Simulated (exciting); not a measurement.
# The Al K edge of Al₂O₃, electron and core hole interacting

Al₂O₃ in the hexagonal space group P6̄m2, a = 2.884 Å and c = 9.337 Å. The absorbing Al atom has six O at 1.80 to 2.18 Å as nearest neighbours. The all-electron program exciting solved the Bethe–Salpeter equation for the Al K edge on LDA bands, with 25 empty bands on 6 × 6 × 1 k-points and a Lorentzian half width of 0.45 eV. The curves differ in how much of the interaction between the excited electron and the core hole they keep.

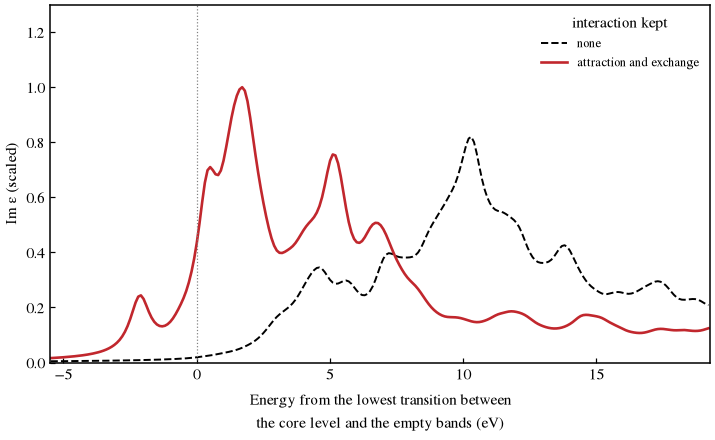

In the range drawn the curve without any interaction is highest at 10.3 eV, the one with the full interaction at 1.7 eV. Of the absorption drawn, the part below 3 eV rises from 4 to 40 %: the attraction between the electron and the hole moves weight down. The small maximum at −2.1 eV lies under the onset: there the electron is bound to the core hole. On 36 k-points such energies aren't converged. Leaving out the exchange part of the interaction changes the curve by at most 1 % of its height. Fine structure above the first lines is partly a ripple of the mesh. The computed onset is no measured edge energy, so only energy differences are shown. This is not the usual form of Al₂O₃, which has the space group R3̄c.

Wall times in the study that this comes from, which may hold more runs than are used here (exciting, LDA, LAPW, Al2O3, 5 atoms), on shared hosts:

| run | k-mesh | empty bands | hardware | runs | wall time |
| --- | --- | --- | --- | --- | --- |
| SCF | 6×6×2 | – | 2 MPI ranks of Intel Xeon Platinum 8259CL at 2.50GHz (Skylake/Cascade Lake) | 2 | 3.5 to 3.6 min each |
| core-level BSE | 6×6×1 | 25 | 2 MPI ranks of Intel Xeon Platinum 8259CL at 2.50GHz (Skylake/Cascade Lake) | 1 | 37 min |
| independent-particle core spectrum, from stored matrix elements | 6×6×1 | 25 | 2 threads of Intel Xeon Platinum 8259CL at 2.50GHz (Skylake/Cascade Lake) | 1 | 1.5 s |
| core-level BSE without exchange, from stored matrix elements | 6×6×1 | 25 | 2 threads of Intel Xeon Platinum 8259CL at 2.50GHz (Skylake/Cascade Lake) | 1 | 7.5 s |

Each time is that of one step. Some steps read the files of earlier runs, which need not all be listed here.
